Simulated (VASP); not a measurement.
# Band structure of Mn₃Sn by spin

Mn₃Sn, hexagonal, space group P6₃/mmc (No. 194), with a = 5.357 Å and c = 4.240 Å. Computed with PBEsol in VASP (6 × 6 × 6 k-points). The cell of 8 atoms carries a moment of 9.95 μB. Zero is the Fermi level, the same for both spins.

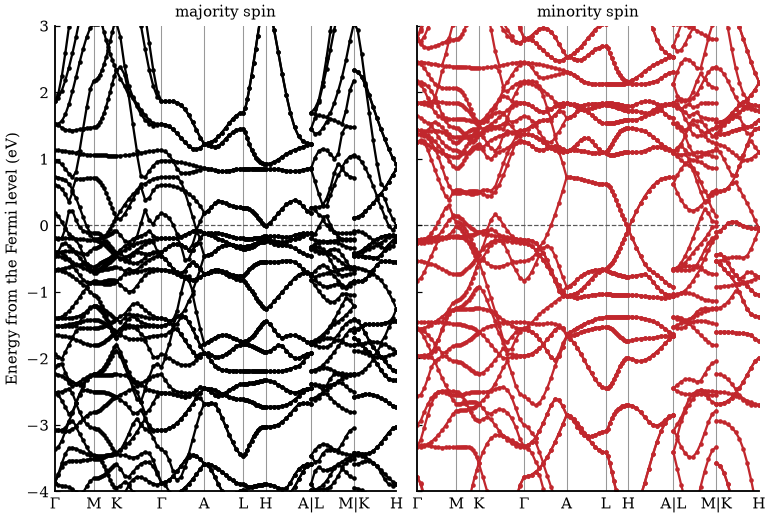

Two majority bands cross the Fermi level. Three minority bands cross the Fermi level. The bands are those of this one magnetic state; whether another order of the moments lies lower isn't tested here. No spin–orbit coupling is included, which for Sn changes the bands noticeably.

The run (VASP, SCF and bands, PBEsol, spin-polarised, Mn3Sn, 8 atoms, k-mesh 6×6×6, cutoff 400 eV) took 2.3 min on 4 MPI ranks of Intel Xeon 6975P-C (Granite Rapids), shared host.
